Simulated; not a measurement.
**AlBeH2 (doublet): correlated methods under varied settings at distance Al1–H3 = 1.603 Å**

What do other methods and options give for AlBeH2 (doublet) at this geometry, and how long do they take?

Computed with an electronic-structure code, Gaussian basis. Level: the settings change from run to run.

19 further runs of the same task are left out: 14 that didn't finish, 5 set aside as unsound or not needed. Runs told in other sessions of the task aren't counted.

## 1. The geometry

The geometry derives from a PBE0/def2-TZVP stationary point (not a proven minimum). One bond is set to the value named and the two fragments are kept rigid.

4 atoms, charge 0, spin multiplicity 2.

Atoms are counted from 1 here; the program's logs count them from 0.

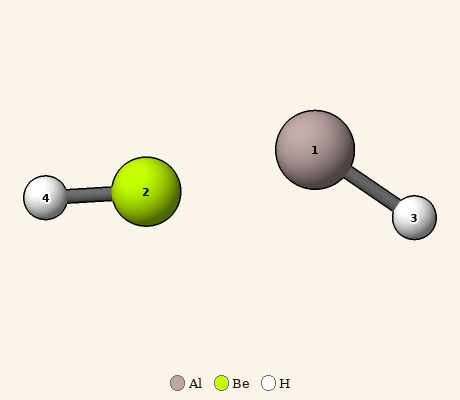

The structure; aluminium light grey, beryllium green, hydrogen white; atoms are numbered from 1 in the order of the file.

Coordinates:

```xyz
4
AlBeH2
Al    0.00000   -0.08724    0.61249
Be    0.00000    0.14552   -1.69473
H     0.00000    0.99819    1.79208
H     0.00000    0.03601   -3.03501
```

## 2. MRCISD+Q(1,5)/6-31G

in.yaml reads:

```yaml
crystal:
  periodic: [false, false, false]
  atoms:
    - {symbol: Al, position_ang: [0.000000, -0.087238, 0.612491]}
    - {symbol: Be, position_ang: [0.000000, 0.145516, -1.694725]}
    - {symbol: H, position_ang: [0.000000, 0.998189, 1.792085]}
    - {symbol: H, position_ang: [0.000000, 0.036007, -3.035011]}
basis:
  gaussian: {orbitals: 6-31G, point_charges: [{charge: 0.50, position_ang: [4.889, -0.560, -0.739]}]}
magnetization: {spin_polarized: false, initial_magnetization: 1}
correlation: {method: fic_mrcisd_q, electrons: all, active_space: {window: {electrons: 1, orbitals: 5}}}
```

Started as:

```bash
> dft run in.yaml --threads 1 --pin off --events-out ev --progress --plain --max-ram 2393MiB
```

The program printed, cut to the lines that bear on the results:

```text
Functional definition: HF
  name "HF"
  cite "Fock, Z. Phys. 61, 126 (1930) doi:10.1007/BF01340294"
  parent pbe
[...]
327 factors; integrals over basis functions are off by at most 2.0e-4 eV
[...]
mean field -7010.00655933 eV, -257.6129895023 hartree, gradient 2.6e-6 eV, S^2 0.750000; 4 other end points of the search recorded, 0 dependent functions left out
reference -7010.00655933 eV, -257.6129895023 hartree; 10, 9 occupied and 16, 17 virtual orbitals, 327 factors
state -7010.00655933 eV, -257.6129895023 hartree
contracted CI cycle   1: correlation 0.00000000 eV, 0.0000000000 hartree, residual 9.39e0 eV
contracted CI cycle   2: correlation -1.84027554 eV, -0.0676288786 hartree, residual 2.13e0 eV
contracted CI cycle   3: correlation -1.92183226 eV, -0.0706260328 hartree, residual 7.11e-1 eV
contracted CI cycle   4: correlation -1.93060335 eV, -0.0709483644 hartree, residual 2.04e-1 eV
contracted CI cycle   5: correlation -1.93153293 eV, -0.0709825261 hartree, residual 6.30e-2 eV
contracted CI cycle   6: correlation -1.93162148 eV, -0.0709857801 hartree, residual 2.00e-2 eV
contracted CI cycle   7: correlation -1.93162997 eV, -0.0709860922 hartree, residual 6.55e-3 eV
contracted CI cycle   8: correlation -1.93163115 eV, -0.0709861353 hartree, residual 2.79e-3 eV
contracted CI cycle   9: correlation -1.93163132 eV, -0.0709861416 hartree, residual 9.73e-4 eV
state -7010.00655933 eV, -257.6129895023 hartree; corrected -7012.07077101 eV, -257.6888478824 hartree
WARN: 4 active orbitals are nearly empty or full. The corrections depend on them more than the energy does, and are more stable in an active space without them
Total energy: -7012.07077101 eV, -257.6888478824 hartree
```

Run time: 0.72 s. Hardware: 1 thread of Intel Xeon at 2.60GHz, shared host.

From the report: 5 determinants; active occupations 1.00, 0.00, 0.00, 0.00, 0.00. The report marks this result as in doubt.

## 3. NEVPT4(SD)(7,7)/6-31G

in.yaml reads:

```yaml
crystal:
  periodic: [false, false, false]
  atoms:
    - {symbol: Al, position_ang: [0.000000, -0.087238, 0.612491]}
    - {symbol: Be, position_ang: [0.000000, 0.145516, -1.694725]}
    - {symbol: H, position_ang: [0.000000, 0.998189, 1.792085]}
    - {symbol: H, position_ang: [0.000000, 0.036007, -3.035011]}
basis:
  gaussian: {orbitals: 6-31G}
magnetization: {spin_polarized: false, initial_magnetization: 1}
correlation: {method: fic_nevpt4_sd, electrons: outside_noble_gas, active_space: {window: {electrons: 7, orbitals: 7}}}
scf: {lower_state_search: off}
```

Launched as before.

The program printed, cut to the lines that bear on the results:

```text
Functional definition: HF
  name "HF"
  cite "Fock, Z. Phys. 61, 126 (1930) doi:10.1007/BF01340294"
  parent pbe
[...]
327 factors; integrals over basis functions are off by at most 2.0e-4 eV
[...]
mean field -7010.08378183 eV, -257.6158273769 hartree, gradient 1.6e-6 eV, S^2 0.750000; 0 other end points of the search recorded, 0 dependent functions left out
reference -7010.08378183 eV, -257.6158273769 hartree; 10, 9 occupied and 16, 17 virtual orbitals, 327 factors
state -7010.95498915 eV, -257.6478436552 hartree
state -7010.95498915 eV, -257.6478436552 hartree; corrected -7011.92471369 eV, -257.6834803749 hartree
Total energy: -7011.92471369 eV, -257.6834803749 hartree
Checks for a lower state left out: stability, starts, cluster_reference, orbital_swaps, neighbouring_geometries, increment
```

It took 3.2 s on 1 thread of Intel Xeon at 2.60GHz, shared host.

From the report: 1,225 determinants; active occupations 2.00, 1.98, 1.96, 1.00, 0.04, 0.02, 0.01.

## 4. CASSCF(1,5)/6-31G

Edit in.yaml of step 3 so:

```diff
@@ -10,3 +10,3 @@
 magnetization: {spin_polarized: false, initial_magnetization: 1}
-correlation: {method: fic_nevpt4_sd, electrons: outside_noble_gas, active_space: {window: {electrons: 7, orbitals: 7}}}
-scf: {lower_state_search: off}
+correlation: {active_space: {window: {electrons: 1, orbitals: 5}}}
+accuracy: high
```

Launched as before.

The program printed:

```text
Functional definition: HF
  name "HF"
  cite "Fock, Z. Phys. 61, 126 (1930) doi:10.1007/BF01340294"
  parent pbe
  exchange = exact_x
  correlation = 0
579 factors; integrals over basis functions are off by at most 3.5e-9 eV
mean field evaluation 1: about -7009.1233 eV, gradient 9.0e0 eV
mean field evaluation 2: about -7009.1228 eV, gradient 9.0e0 eV
mean field evaluation 4: about -7010.0745 eV, gradient 5.8e-1 eV
mean field evaluation 8: about -7010.0838 eV, gradient 4.9e-3 eV
mean field evaluation 16: about -7009.2856 eV, gradient 5.7e-1 eV
mean field evaluation 32: about -7010.0181 eV, gradient 6.9e-1 eV
mean field -7010.08382793 eV, -257.6158290711 hartree, gradient 2.8e-8 eV, S^2 0.750000; 6 other end points of the search recorded, 0 dependent functions left out
reference -7010.08382793 eV, -257.6158290711 hartree; 10, 9 occupied and 16, 17 virtual orbitals, 579 factors
state -7010.08382793 eV, -257.6158290711 hartree
Total energy: -7010.08382793 eV, -257.6158290711 hartree
```

Wall time 0.69 s (1 thread of Intel Xeon at 2.60GHz, shared host).

From the report: 5 determinants; active occupations 1.00, 0.00, 0.00, 0.00, 0.00. With so small a space the active step adds no correlation: the energy is the mean field's.

## 5. BCCD on UHF/cc-pVDZ

Edit in.yaml of step 4 so:

```diff
@@ -8,5 +8,5 @@
 basis:
-  gaussian: {orbitals: 6-31G}
-magnetization: {spin_polarized: false, initial_magnetization: 1}
-correlation: {active_space: {window: {electrons: 1, orbitals: 5}}}
-accuracy: high
+  gaussian: {orbitals: cc-pVDZ}
+magnetization: {spin_polarized: true, initial_magnetization: 1}
+correlation: {method: bccd, electrons: valence}
+output: {forces: true}
```

Same command.

The program printed, cut to the lines that bear on the results:

```text
Functional definition: HF
  name "HF"
  cite "Fock, Z. Phys. 61, 126 (1930) doi:10.1007/BF01340294"
  parent pbe
[...]
398 factors; integrals over basis functions are off by at most 1.1e-3 eV
[...]
mean field -7011.07818152 eV, -257.6523708913 hartree, gradient 2.5e-6 eV, S^2 0.783196; 11 other end points of the search recorded, 0 dependent functions left out
determinant -7011.07818152 eV, -257.6523708913 hartree, with singles and doubles -7014.25608445 eV, -257.7691566700 hartree
determinant -7010.26297545 eV, -257.6224126208 hartree, with singles and doubles -7013.56565234 eV, -257.7437837579 hartree
determinant -7007.99140167 eV, -257.5389338243 hartree, with singles and doubles -7011.46144913 eV, -257.6664557164 hartree
determinant -7007.80189992 eV, -257.5319697633 hartree, with singles and doubles -7011.13755146 eV, -257.6545526964 hartree
[...]
5 core orbitals not correlated, not the lowest: weight in the atoms' cores, before any rotation towards them, 1.000 or more for the frozen orbitals, at most 0.000 for the correlated occupied ones
reference -7011.07818152 eV, -257.6523708913 hartree; 5, 4 occupied and 32, 33 virtual orbitals, 398 factors
second order -2.34171750 eV of doubles, -0.00000000 eV of singles
cycle   1  -3.17672482 eV  change    1.2e-3 eV  update   4.4e-3
[...]
cycle  13  -3.17431423 eV  change   -1.1e-7 eV  update   2.6e-7
[...]
Total energy: -7014.25249575 eV, -257.7690247878 hartree
Atom 0 at     0.000000    -0.087238     0.612491 Å, force    -0.000000    -0.044146     0.108007 eV/Å
Atom 1 at     0.000000     0.145516    -1.694725 Å, force     0.000000    -0.008130    -0.105242 eV/Å
Atom 2 at     0.000000     0.998189     1.792085 Å, force     0.000000     0.032207     0.008715 eV/Å
Atom 3 at     0.000000     0.036007    -3.035011 Å, force     0.000000     0.020069    -0.011480 eV/Å
Dipole moment:    -0.000000    -0.005627     0.035635 e Å
```

Run time: 4 s. Hardware: 1 thread of Intel Xeon at 2.60GHz, shared host.

From the report: ⟨S²⟩ of the determinant 0.783 (pure doublet: 0.75); correlation -3.1743 eV; largest double amplitude 0.05.

## 6. MRCISD+Q(3,5)/6-31G

in.yaml reads:

```yaml
crystal:
  periodic: [false, false, false]
  atoms:
    - {symbol: Al, position_ang: [0.000000, -0.087238, 0.612491]}
    - {symbol: Be, position_ang: [0.000000, 0.145516, -1.694725]}
    - {symbol: H, position_ang: [0.000000, 0.998189, 1.792085]}
    - {symbol: H, position_ang: [0.000000, 0.036007, -3.035011]}
basis:
  gaussian: {orbitals: 6-31G, fitting: {mean_field: def2-universal-jkfit}}
magnetization: {spin_polarized: false, initial_magnetization: 1}
correlation: {method: fic_mrcisd_q, electrons: outside_noble_gas, active_space: {window: {electrons: 3, orbitals: 5}}}
scf: {lower_state_search: off}
```

Launched as before.

The program printed, cut to the lines that bear on the results:

```text
Functional definition: HF
  name "HF"
  cite "Fock, Z. Phys. 61, 126 (1930) doi:10.1007/BF01340294"
  parent pbe
[...]
215 factors; integrals over basis functions are off by at most 1.0e-1 eV
[...]
mean field -7010.08413899 eV, -257.6158405020 hartree, gradient 3.5e-6 eV, S^2 0.750000; 0 other end points of the search recorded, 0 dependent functions left out
reference -7010.08413899 eV, -257.6158405020 hartree; 10, 9 occupied and 16, 17 virtual orbitals, 215 factors
state -7010.53629092 eV, -257.6324567790 hartree
contracted CI cycle   1: correlation 0.00000000 eV, 0.0000000000 hartree, residual 7.39e0 eV
contracted CI cycle   2: correlation -1.35966060 eV, -0.0499666053 hartree, residual 1.42e0 eV
contracted CI cycle   3: correlation -1.42833473 eV, -0.0524903331 hartree, residual 5.11e-1 eV
contracted CI cycle   4: correlation -1.43611287 eV, -0.0527761745 hartree, residual 1.78e-1 eV
contracted CI cycle   5: correlation -1.43710841 eV, -0.0528127601 hartree, residual 6.15e-2 eV
contracted CI cycle   6: correlation -1.43722833 eV, -0.0528171670 hartree, residual 2.05e-2 eV
contracted CI cycle   7: correlation -1.43724158 eV, -0.0528176537 hartree, residual 7.20e-3 eV
contracted CI cycle   8: correlation -1.43724309 eV, -0.0528177092 hartree, residual 2.45e-3 eV
contracted CI cycle   9: correlation -1.43724328 eV, -0.0528177162 hartree, residual 8.34e-4 eV
state -7010.53629092 eV, -257.6324567790 hartree; corrected -7012.04623150 eV, -257.6879460719 hartree
Total energy: -7012.04623150 eV, -257.6879460719 hartree
Checks for a lower state left out: stability, starts, cluster_reference, orbital_swaps, neighbouring_geometries, increment
```

Run time: 0.6 s. Hardware: 1 thread of Intel Xeon at 2.60GHz, shared host.

From the report: 28 determinants; active occupations 1.96, 1.00, 0.02, 0.02, 0.01.

## 7. MRCISD+Q(3,4)/6-31G

in.yaml reads:

```yaml
crystal:
  periodic: [false, false, false]
  atoms:
    - {symbol: Al, position_ang: [0.000000, -0.087238, 0.612491]}
    - {symbol: Be, position_ang: [0.000000, 0.145516, -1.694725]}
    - {symbol: H, position_ang: [0.000000, 0.998189, 1.792085]}
    - {symbol: H, position_ang: [0.000000, 0.036007, -3.035011]}
basis:
  gaussian: {orbitals: 6-31G}
magnetization: {spin_polarized: false, initial_magnetization: 1}
correlation: {method: fic_mrcisd_q, electrons: valence, active_space: {window: {electrons: 3, orbitals: 4}}}
scf: {lower_state_search: light}
```

Launched as before.

The program printed, cut to the lines that bear on the results:

```text
Functional definition: HF
  name "HF"
  cite "Fock, Z. Phys. 61, 126 (1930) doi:10.1007/BF01340294"
  parent pbe
[...]
327 factors; integrals over basis functions are off by at most 2.0e-4 eV
[...]
mean field -7010.08378183 eV, -257.6158273769 hartree, gradient 1.6e-6 eV, S^2 0.750000; 6 other end points of the search recorded, 0 dependent functions left out
reference -7010.08378183 eV, -257.6158273769 hartree; 10, 9 occupied and 16, 17 virtual orbitals, 327 factors
state -7010.56423155 eV, -257.6334835783 hartree
contracted CI cycle   1: correlation 0.00000000 eV, 0.0000000000 hartree, residual 7.11e0 eV
contracted CI cycle   2: correlation -1.33766481 eV, -0.0491582752 hartree, residual 1.47e0 eV
contracted CI cycle   3: correlation -1.40667630 eV, -0.0516944004 hartree, residual 5.94e-1 eV
contracted CI cycle   4: correlation -1.41596920 eV, -0.0520359085 hartree, residual 2.75e-1 eV
[...]
contracted CI cycle   6: correlation -1.55326132 eV, -0.0570813008 hartree, residual 3.15e-2 eV
contracted CI cycle   7: correlation -1.55328983 eV, -0.0570823485 hartree, residual 1.20e-2 eV
contracted CI cycle   8: correlation -1.55329434 eV, -0.0570825142 hartree, residual 4.86e-3 eV
contracted CI cycle   9: correlation -1.55329507 eV, -0.0570825408 hartree, residual 1.95e-3 eV
contracted CI cycle  10: correlation -1.55329518 eV, -0.0570825449 hartree, residual 7.85e-4 eV
state -7010.42771176 eV, -257.6284665687 hartree; corrected -7012.06783378 eV, -257.6887399410 hartree
state -7010.42771176 eV, -257.6284665687 hartree; corrected -7012.06783378 eV, -257.6887399410 hartree
the orbitals are reached from a further start. From the first start the search ends at -7010.56422745 eV, -257.6334834277 hartree
WARN: the results are in doubt because another end's mean lies 0.137 eV lower, and its corrected mean 0.000 eV higher
Total energy: -7012.06783378 eV, -257.6887399410 hartree
In doubt: another end's mean lies 0.137 eV lower, and its corrected mean 0.000 eV higher
```

Run time: 1.2 s. Hardware: 1 thread of Intel Xeon at 2.60GHz, shared host.

From the report: 24 determinants; active occupations 1.97, 1.00, 0.02, 0.02. Mind the lines of doubt at the end of the log.

## 8. MP2 on ROHF/6-31G

Edit in.yaml of step 7 so:

```diff
@@ -10,3 +10,2 @@
 magnetization: {spin_polarized: false, initial_magnetization: 1}
-correlation: {method: fic_mrcisd_q, electrons: valence, active_space: {window: {electrons: 3, orbitals: 4}}}
-scf: {lower_state_search: light}
+correlation: {method: mp2, electrons: outside_noble_gas}
```

The command is unchanged.

The program printed, cut to the lines that bear on the results:

```text
Functional definition: HF
  name "HF"
  cite "Fock, Z. Phys. 61, 126 (1930) doi:10.1007/BF01340294"
  parent pbe
[...]
327 factors; integrals over basis functions are off by at most 2.0e-4 eV
[...]
mean field -7010.08378183 eV, -257.6158273769 hartree, gradient 1.6e-6 eV, S^2 0.750000; 6 other end points of the search recorded, 0 dependent functions left out
[...]
6 core orbitals not correlated: weight in the atoms' cores, before any rotation towards them, 1.000 or more for the frozen orbitals, at most 0.000 for the correlated occupied ones
reference -7010.08378183 eV, -257.6158273769 hartree; 4, 3 occupied and 16, 17 virtual orbitals, 327 factors
second order -1.29990875 eV of doubles, -0.01747062 eV of singles
Total energy: -7011.40116120 eV, -257.6642401755 hartree
```

Run time: 0.39 s. Hardware: 1 thread of Intel Xeon at 2.60GHz, shared host.

## 9. BCCD(T)/6-31G

Edit in.yaml of step 8 so:

```diff
@@ -8,4 +8,5 @@
 basis:
-  gaussian: {orbitals: 6-31G}
-magnetization: {spin_polarized: false, initial_magnetization: 1}
-correlation: {method: mp2, electrons: outside_noble_gas}
+  gaussian: {orbitals: 6-31G, fitting: {mean_field: def2-universal-jkfit}}
+magnetization: {spin_polarized: true, initial_magnetization: 1}
+hamiltonian: {xc: {name: B3LYP}}
+correlation: {method: bccd_t, electrons: all}
```

Launched as before.

The program printed, cut to the lines that bear on the results:

```text
Functional definition: B3LYP
  name "B3LYP"
  cite "Stephens, Devlin, Chabalowski & Frisch, J. Phys. Chem. 98, 11623 (1994) doi:10.1021/j100096a001"
  cite "Becke, Phys. Rev. A 38, 3098 (1988) doi:10.1103/PhysRevA.38.3098"
  cite "Lee, Yang & Parr, Phys. Rev. B 37, 785 (1988) doi:10.1103/PhysRevB.37.785"
  cite "Vosko, Wilk & Nusair, Can. J. Phys. 58, 1200 (1980) doi:10.1139/p80-159"
[...]
215 factors; integrals over basis functions are off by at most 1.0e-1 eV
[...]
mean field -7028.45196171 eV, -258.2908455371 hartree, gradient 6.1e-6 eV, S^2 0.754264; 2 other end points of the search recorded, 0 dependent functions left out
reference -7009.91188835 eV, -257.6095104080 hartree; 10, 9 occupied and 16, 17 virtual orbitals, 215 factors
second order -1.51957280 eV of doubles, -0.15339314 eV of singles
cycle   1  -2.00860786 eV  change   -3.4e-1 eV  update   5.7e-2
[...]
cycle  10  -2.19282622 eV  change   -9.9e-7 eV  update   1.3e-5
perturbative correction -0.03779578 eV, -0.0013889691 hartree
Total energy: -7012.14251035 eV, -257.6914842544 hartree
```

Run time: 1.3 s. Hardware: 1 thread of Intel Xeon at 2.60GHz, shared host.

From the report: ⟨S²⟩ of the determinant 0.754 (pure doublet: 0.75); correlation -2.2306 eV; largest double amplitude 0.04.

## 10. BCCD(T)/6-31G

in.yaml reads:

```yaml
crystal:
  periodic: [false, false, false]
  atoms:
    - {symbol: Al, position_ang: [0.000000, -0.087238, 0.612491]}
    - {symbol: Be, position_ang: [0.000000, 0.145516, -1.694725]}
    - {symbol: H, position_ang: [0.000000, 0.998189, 1.792085]}
    - {symbol: H, position_ang: [0.000000, 0.036007, -3.035011]}
basis:
  gaussian: {orbitals: 6-31G}
magnetization: {spin_polarized: false, initial_magnetization: 1}
hamiltonian: {xc: {name: PBE}}
correlation: {method: bccd_t, electrons: outside_noble_gas}
accuracy: high
```

The command is unchanged.

The program printed, cut to the lines that bear on the results:

```text
Functional definition: PBE
  name "PBE"
  cite "Perdew, Burke & Ernzerhof, Phys. Rev. Lett. 77, 3865 (1996) doi:10.1103/PhysRevLett.77.3865"
  parent pbe
[...]
579 factors; integrals over basis functions are off by at most 3.5e-9 eV
[...]
mean field -7022.72901016 eV, -258.0805309468 hartree, gradient 1.7e-8 eV, S^2 0.750000; 6 other end points of the search recorded, 0 dependent functions left out
[...]
6 core orbitals not correlated: weight in the atoms' cores, before any rotation towards them, 1.000 or more for the frozen orbitals, at most 0.000 for the correlated occupied ones
reference -7009.76223973 eV, -257.6040109225 hartree; 4, 3 occupied and 16, 17 virtual orbitals, 579 factors
second order -1.43622999 eV of doubles, -0.16956674 eV of singles
cycle   1  -1.96738951 eV  change   -3.6e-1 eV  update   5.7e-2
[...]
cycle  26  -2.14305698 eV  change  -1.8e-10 eV  update  3.2e-10
perturbative correction -0.03407179 eV, -0.0012521153 hartree
Total energy: -7011.93936851 eV, -257.6840189294 hartree
```

Run time: 5 s. Hardware: 1 thread of Intel Xeon at 2.60GHz, shared host.

From the report: correlation -2.1771 eV; largest double amplitude 0.04.

## 11. All runs side by side

Where basis and cores are those of an earlier FCI/6-31G run (-7012.0456 eV), and the records show the same count of frozen orbitals and kind of state, the miss against it is given; a blank cell means that this couldn't be shown. † marks a result that the program doubts.

```csv
level,correlated,functions,energy (eV),from FCI (meV),time
"MRCISD+Q(1,5)/6-31G (beside a point charge) †",all,26,-7012.0708,,0.72 s
"NEVPT4(SD)(7,7)/6-31G",outside noble gas,26,-7011.9247,120.9,3.2 s
"CASSCF(1,5)/6-31G",,26,-7010.0838,1961.8,0.69 s
BCCD on UHF/cc-pVDZ,valence,42,-7014.2525,,4 s
"MRCISD+Q(3,5)/6-31G",outside noble gas,26,-7012.0462,-0.7,0.6 s
"MRCISD+Q(3,4)/6-31G †",valence,26,-7012.0678,,1.2 s
MP2 on ROHF/6-31G,outside noble gas,26,-7011.4012,644.4,0.39 s
BCCD(T)/6-31G (on B3LYP orbitals),all,26,-7012.1425,,1.3 s
BCCD(T)/6-31G (on PBE orbitals),outside noble gas,26,-7011.9394,106.2,5 s
```

## 12. Outcome

| quantity | value |
| --- | --- |
| runs | 9 |
| quickest | MP2 on ROHF/6-31G, 0.39 s |
| slowest | BCCD(T)/6-31G (on PBE orbitals), 5 s |

In words: Total energies in different bases, with other cores or another treatment of relativity can't be set against each other. BCCD(T)/6-31G (on PBE orbitals) took 13 times as long as MP2 on ROHF/6-31G; the jobs differ in more than the method. Among the correlated runs with a miss given, it spans -1 to +644 meV. Hartree-Fock, CASSCF and CASCI lack dynamic correlation by design. Cores frozen from Kohn-Sham orbitals shift the total energy.
